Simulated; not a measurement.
# Ta12Si: one change and its effect

System: Ta12Si (slab, 13 atoms in the cell).
Method of run A: DFT PBE+D3(BJ), scalar-relativistic, plane waves, PAW, PAW set soft_1, no spin polarisation.

The structure derives from an entry of the Crystallography Open Database. Text and figures count atoms from 1; the logs count them from 0 in places.

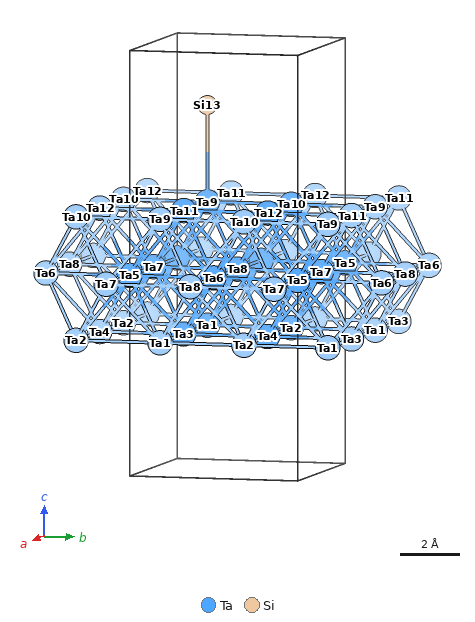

The structure as given in the input (ball-and-stick view of the cell of the calculation, with the vacuum cut short, seen slightly off an axis; neighbours outside the cell are drawn fainter; atoms are numbered from 1 in the order of the input). An atom can appear more than once, as a periodic image.

## Input file, run A
```yaml
crystal:
  lattice:
    - [5.9135916889, 0.0, 0.0]
    - [0.0, 5.9135916889, 0.0]
    - [0.0, 0.0, 21.5088987954]
  atoms:
    - { symbol: Ta, position: [0.25, 0.25, 0.1859695393] }
    - { symbol: Ta, position: [0.25, 0.75, 0.1859695393] }
    - { symbol: Ta, position: [0.75, 0.25, 0.1859695393] }
    - { symbol: Ta, position: [0.75, 0.75, 0.1859695393] }
    - { symbol: Ta, position: [0.0, 0.0, 0.2838047398] }
    - { symbol: Ta, position: [0.0, 0.5, 0.2838047398] }
    - { symbol: Ta, position: [0.5, 0.0, 0.2838047398] }
    - { symbol: Ta, position: [0.5, 0.5, 0.2838047398] }
    - { symbol: Ta, position: [0.25, 0.25, 0.3816512818] }
    - { symbol: Ta, position: [0.25, 0.75, 0.3816512818] }
    - { symbol: Ta, position: [0.75, 0.25, 0.3816512818] }
    - { symbol: Ta, position: [0.75, 0.75, 0.3816512818] }
    - { symbol: Si, position: [0.25, 0.25, 0.5350761517] }
basis:
  ecutwfc: 420
kpoints:
  mp_grid: { grid: [5, 5, 1] }
hamiltonian:
  xc: pbe
  pseudopotentials: { kind: paw, paw: { folder: soft_1 } }
  dispersion: d3bj
scf:
  occupations: { method: gaussian, width: 0.1 }
output:
  forces: true
  eigenvalues: true
efield:
  axis: 3
  dipole_correction: true
  ramp_width: 0.04
```

Launched with:
```bash
dft run input.yaml --threads 2 --pin off --max-ram 6144MiB --backend cpu --events-out ev --progress --plain --runs-dir out
```

Hardware: 2 threads of Arm Neoverse V1, 24 GiB of memory available, shared host.

## Output, shortened to warnings, some set-up lines, iterations and results (run A)
```
Basis set: ecut = 420 eV, 14675 PW (Γ), exchange–correlation on 80×80×288 points (8 copies of the dense FFT grid, shifted against one another)
Symmetry: 8 space group operations
k-points: 6 of 25
Initial density: superposition of atomic densities (neutral atoms: chi_scale 0, normalization atom)
[...]
SCF iter   1: F=—  HF=-119834.563032 eV  |F-HF|=—  |Δ(HF+E_count)|=         —  Δρ=3.98e-2  dr2=1.50e2  ethr=3.10e-3  p=0.000 e·Å  D=1.38e-6 V/Å  ΔV_dip=-0.00 eV  …
SCF iter   2: F=—  HF=-119828.510704 eV  |F-HF|=—  |Δ(HF+E_count)|=    6.05e0  Δρ=3.37e-2  dr2=1.03e2  ethr=3.10e-3  p=0.041 e·Å  D=9.98e-3 V/Å  ΔV_dip=-0.21 eV  …
SCF iter   3: F=—  HF=-119823.786579 eV  |F-HF|=—  |Δ(HF+E_count)|=    4.72e0  Δρ=9.04e-3  dr2=5.09e0  ethr=3.10e-3  p=-0.031 e·Å  D=-7.41e-3 V/Å  ΔV_dip=0.16 eV  …
SCF iter   4: F=—  HF=-119823.586747 eV  |F-HF|=—  |Δ(HF+E_count)|=   2.00e-1  Δρ=4.20e-3  dr2=1.06e0  ethr=3.10e-3  p=0.026 e·Å  D=6.26e-3 V/Å  ΔV_dip=-0.13 eV  …
SCF iter   5: F=—  HF=-119823.549027 eV  |F-HF|=—  |Δ(HF+E_count)|=   3.77e-2  Δρ=1.48e-3  dr2=1.60e-1  ethr=6.62e-4  p=0.059 e·Å  D=1.42e-2 V/Å  ΔV_dip=-0.31 eV  …
SCF iter   6: F=—  HF=-119823.541907 eV  |F-HF|=—  |Δ(HF+E_count)|=   7.12e-3  Δρ=4.94e-4  dr2=1.27e-2  ethr=1.00e-4  p=0.055 e·Å  D=1.32e-2 V/Å  ΔV_dip=-0.28 eV  …
SCF iter   7: F=—  HF=-119823.541195 eV  |F-HF|=—  |Δ(HF+E_count)|=   7.12e-4  Δρ=1.05e-4  dr2=2.53e-4  ethr=7.91e-6  p=0.055 e·Å  D=1.31e-2 V/Å  ΔV_dip=-0.28 eV  …
SCF iter   8: F=—  HF=-119823.541203 eV  |F-HF|=—  |Δ(HF+E_count)|=   8.10e-6  Δρ=5.36e-5  dr2=9.28e-5  ethr=1.58e-7  p=0.055 e·Å  D=1.33e-2 V/Å  ΔV_dip=-0.29 eV  …
SCF iter   9: F=—  HF=-119823.541366 eV  |F-HF|=—  |Δ(HF+E_count)|=   1.63e-4  Δρ=1.65e-5  dr2=9.69e-6  ethr=5.80e-8  p=0.055 e·Å  D=1.33e-2 V/Å  ΔV_dip=-0.29 eV  …
SCF iter  10: F=—  HF=-119823.541366 eV  |F-HF|=—  |Δ(HF+E_count)|=   2.05e-8  Δρ=4.13e-6  dr2=3.53e-7  ethr=6.05e-9  p=0.055 e·Å  D=1.33e-2 V/Å  ΔV_dip=-0.29 eV  …
SCF iter  11: F=-119823.541366 eV  HF=-119823.541366 eV  |F-HF|=8.27e-9  |Δ(HF+E_count)|=   6.29e-8  Δρ=1.17e-6  dr2=2.51e-8  ethr=6.25e-11  p=0.055 e·Å  D=1.33e-2 V/Å  …
SCF 1 converged in 11 iterations: F = -119823.541366 eV  dr2 = 2.51e-8
SCF converged after 11 iterations
Free energy (F): -119823.541366 eV
Harris-Foulkes:  -119823.541366 eV  (|F-HF|=8.27e-9)
Internal energy: -119823.460782 eV  (E = F + TS)
E sigma→0 (E₀):  -119823.501074 eV
Entropy (-TS):   -0.080585 eV (-6.199 meV/atom)
Fermi energy:    2.780940 eV
Dipole field:    D = 0.013352 V/Å  (p = 0.055501 e·Å, saw-weighted, corrected)
Work function:   Φ+ = 4.3519 eV   Φ− = 4.6391 eV
Levels:          The Fermi level and band energies are counted from a zero that moves with the ramp; work functions are not
--- Per-component energies (eV) ---
  E_band       = -3812.460949
  E_kinetic    = 4709.576016
  E_local      = -121489.476354  (includes V_loc(G=0)·N_el)
  E_nonlocal   = -110.928448
  E_hartree    = 58560.703972
  E_xc         = -3882.599030
  E_vxc        = -2812.533994  (∫ρ·V_xc dr)
  E_paw        = -100162.988108  (= ΣΔE_a)
  E_vpaw       = -1233.745010  (= ΣTr[D̂ρ^β])
  E_aug_tail   = 0.001151  (compensation charges beyond the density's cutoff)
  E_efield     = 0.000371  (sawtooth field / dipole correction)
  E_vefield    = 3.237063  (∫n·V_field dr)
  E_ewald      = 42557.167243
  E_disp       = -4.917594  (pairwise vdW)
  E_smearing   = -0.080585  (= −TS)
  E_closure    = 0.000000  (closes the sum)
  Σ components = -119823.541366   (vs F -119823.541366, Δ=0.00e0)
--- Forces (eV/Å), atoms counted from 1 ---
  atom   1  Ta     0.00000000     0.00000000     0.18974006
  atom   2  Ta     0.00000000     0.00000000     0.03934050
  atom   3  Ta    -0.00000000     0.00000000     0.03934050
  atom   4  Ta     0.00000000     0.00000000    -0.06538737
  atom   5  Ta    -0.03493259    -0.03493259    -0.29640274
  atom   6  Ta    -0.03493259     0.03493259    -0.29640274
  atom   7  Ta     0.03493259    -0.03493259    -0.29640274
  atom   8  Ta     0.03493259     0.03493259    -0.29640274
  atom   9  Ta     0.00000000     0.00000000     1.84460017
  atom  10  Ta     0.00000000     0.00000000     0.72665986
  atom  11  Ta     0.00000000     0.00000000     0.72665986
  atom  12  Ta    -0.00000000     0.00000000     0.16780792
  atom  13  Si    -0.00000000     0.00000000    -2.48328108
  max |Σ_I F_I| component: 1.31e-4 eV/Å
```

The input of run B differs as follows (lines with − go, lines with + come):
```diff
-    - { symbol: Si, position: [0.25, 0.25, 0.5350761517] }
+    - { symbol: Si, position: [0.3333333333, 0.4166666667, 0.5350761517] }
```

Predict how the results change.

With the same functional and potentials, run B lies 7.4 meV per atom higher. The largest force goes from 2.483 to 2.408 eV/Å. The SCF takes 12 iterations against 11. The irreducible k-points go from 6 to 13. On the same kind of shared host run B took about 2.2 times as long.

## Output, shortened to warnings, some set-up lines, iterations and results (run B)
```
Basis set: ecut = 420 eV, 14675 PW (Γ), exchange–correlation on 80×80×288 points (8 copies of the dense FFT grid, shifted against one another)
Symmetry: 1 space group operations
k-points: 13 of 25 (time reversal used)
Initial density: superposition of atomic densities (neutral atoms: chi_scale 0, normalization atom)
[...]
SCF iter   1: F=—  HF=-119834.617660 eV  |F-HF|=—  |Δ(HF+E_count)|=         —  Δρ=3.98e-2  dr2=1.51e2  ethr=3.10e-3  p=0.000 e·Å  D=1.38e-6 V/Å  ΔV_dip=-0.00 eV  …
SCF iter   2: F=—  HF=-119829.006266 eV  |F-HF|=—  |Δ(HF+E_count)|=    5.61e0  Δρ=3.44e-2  dr2=1.03e2  ethr=3.10e-3  p=0.009 e·Å  D=2.12e-3 V/Å  ΔV_dip=-0.05 eV  …
SCF iter   3: F=—  HF=-119823.735429 eV  |F-HF|=—  |Δ(HF+E_count)|=    5.27e0  Δρ=9.65e-3  dr2=7.12e0  ethr=3.10e-3  p=-0.037 e·Å  D=-8.78e-3 V/Å  ΔV_dip=0.19 eV  …
SCF iter   4: F=—  HF=-119823.480307 eV  |F-HF|=—  |Δ(HF+E_count)|=   2.55e-1  Δρ=4.35e-3  dr2=9.50e-1  ethr=3.10e-3  p=0.030 e·Å  D=7.24e-3 V/Å  ΔV_dip=-0.16 eV  …
SCF iter   5: F=—  HF=-119823.455564 eV  |F-HF|=—  |Δ(HF+E_count)|=   2.47e-2  Δρ=2.09e-3  dr2=4.09e-1  ethr=5.94e-4  p=0.056 e·Å  D=1.35e-2 V/Å  ΔV_dip=-0.29 eV  …
SCF iter   6: F=—  HF=-119823.445267 eV  |F-HF|=—  |Δ(HF+E_count)|=   1.03e-2  Δρ=5.63e-4  dr2=4.52e-3  ethr=2.55e-4  p=0.046 e·Å  D=1.12e-2 V/Å  ΔV_dip=-0.24 eV  …
SCF iter   7: F=—  HF=-119823.444452 eV  |F-HF|=—  |Δ(HF+E_count)|=   8.14e-4  Δρ=2.15e-4  dr2=2.03e-3  ethr=2.83e-6  p=0.048 e·Å  D=1.16e-2 V/Å  ΔV_dip=-0.25 eV  …
SCF iter   8: F=—  HF=-119823.444489 eV  |F-HF|=—  |Δ(HF+E_count)|=   3.66e-5  Δρ=7.61e-5  dr2=1.04e-4  ethr=1.27e-6  p=0.050 e·Å  D=1.20e-2 V/Å  ΔV_dip=-0.26 eV  …
SCF iter   9: F=—  HF=-119823.444483 eV  |F-HF|=—  |Δ(HF+E_count)|=   5.63e-6  Δρ=2.92e-5  dr2=4.23e-5  ethr=6.52e-8  p=0.050 e·Å  D=1.21e-2 V/Å  ΔV_dip=-0.26 eV  …
SCF iter  10: F=—  HF=-119823.444663 eV  |F-HF|=—  |Δ(HF+E_count)|=   1.80e-4  Δρ=7.08e-6  dr2=1.17e-6  ethr=2.64e-8  p=0.050 e·Å  D=1.21e-2 V/Å  ΔV_dip=-0.26 eV  …
SCF iter  11: F=—  HF=-119823.444664 eV  |F-HF|=—  |Δ(HF+E_count)|=   4.17e-7  Δρ=2.53e-6  dr2=2.86e-7  ethr=7.33e-10  p=0.050 e·Å  D=1.21e-2 V/Å  ΔV_dip=-0.26 eV  …
SCF iter  12: F=-119823.444664 eV  HF=-119823.444664 eV  |F-HF|=1.25e-8  |Δ(HF+E_count)|=   1.02e-8  Δρ=7.37e-7  dr2=1.55e-8  ethr=6.25e-11  p=0.050 e·Å  D=1.21e-2 V/Å  …
SCF 1 converged in 12 iterations: F = -119823.444664 eV  dr2 = 1.55e-8
SCF converged after 12 iterations
Free energy (F): -119823.444664 eV
Harris-Foulkes:  -119823.444664 eV  (|F-HF|=1.25e-8)
Internal energy: -119823.356693 eV  (E = F + TS)
E sigma→0 (E₀):  -119823.400678 eV
Entropy (-TS):   -0.087971 eV (-6.767 meV/atom)
Fermi energy:    2.762232 eV
Dipole field:    D = 0.012109 V/Å  (p = 0.050334 e·Å, saw-weighted, corrected)
Work function:   Φ+ = 4.3771 eV   Φ− = 4.6375 eV
Levels:          The Fermi level and band energies are counted from a zero that moves with the ramp; work functions are not
--- Per-component energies (eV) ---
  E_band       = -3814.966343
  E_kinetic    = 4709.288626
  E_local      = -121485.011272  (includes V_loc(G=0)·N_el)
  E_nonlocal   = -110.944809
  E_hartree    = 58557.418068
  E_xc         = -3882.439382
  E_vxc        = -2812.320954  (∫ρ·V_xc dr)
  E_paw        = -100162.969458  (= ΣΔE_a)
  E_vpaw       = -1233.730307  (= ΣTr[D̂ρ^β])
  E_aug_tail   = 0.001149  (compensation charges beyond the density's cutoff)
  E_efield     = 0.000305  (sawtooth field / dipole correction)
  E_vefield    = 2.935680  (∫n·V_field dr)
  E_ewald      = 42556.220313
  E_disp       = -4.920231  (pairwise vdW)
  E_smearing   = -0.087971  (= −TS)
  E_closure    = -0.000000  (closes the sum)
  Σ components = -119823.444664   (vs F -119823.444664, Δ=0.00e0)
--- Forces (eV/Å), atoms counted from 1 ---
  atom   1  Ta     0.00892816     0.01050267     0.14554930
  atom   2  Ta     0.01850602     0.00958100     0.07794529
  atom   3  Ta     0.00469194     0.03485428     0.03957359
  atom   4  Ta    -0.00900143    -0.02470201    -0.02353200
  atom   5  Ta     0.01858673    -0.00001900    -0.37546774
  atom   6  Ta    -0.07321299     0.01153493    -0.25482709
  atom   7  Ta     0.00493275    -0.03641393    -0.31622221
  atom   8  Ta     0.05154111     0.02210928    -0.17253911
  atom   9  Ta     0.23135300     0.43968817     1.48938431
  atom  10  Ta     0.09111652    -0.36901464     0.87552704
  atom  11  Ta    -0.18200761     0.07680695     0.60526375
  atom  12  Ta    -0.09022965    -0.07464747     0.31425202
  atom  13  Si    -0.07520761    -0.10028272    -2.40494608
  max |Σ_I F_I| component: 3.89e-5 eV/Å
```

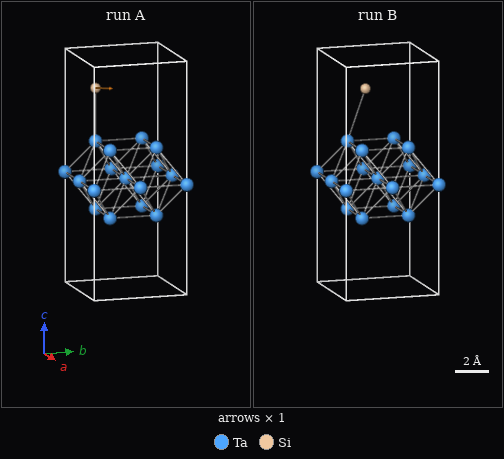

The two input geometries at one scale (ball-and-stick view of the cell of the calculation, with the vacuum cut short, seen slightly off an axis). The orange arrows on the first give the shifts of the atoms relative to the cell, at true length. The largest move is that of the Si atom, 1.10 Å. Ta stays in place. The cell doesn't change. Among the contacts that change: Si–Ta 3.300 → 3.479 Å.

## The two runs side by side

```csv
quantity,run A,run B
outcome,converged,converged
free energy per atom (eV),−9217.1955,−9217.1881
"energy per atom, smearing taken to zero (eV)",−9217.1924,−9217.1847
gap on the mesh (eV),0.00,0.00
work function (eV),4.35,4.38
largest force (eV/Å),2.483,2.408
SCF iterations,11,12
irreducible k-points,6,13
plane waves at Γ,14675,14675
wall time (shared host),29 s,63 s
```

For both runs: Spin–orbit coupling is left out, which matters for Ta.
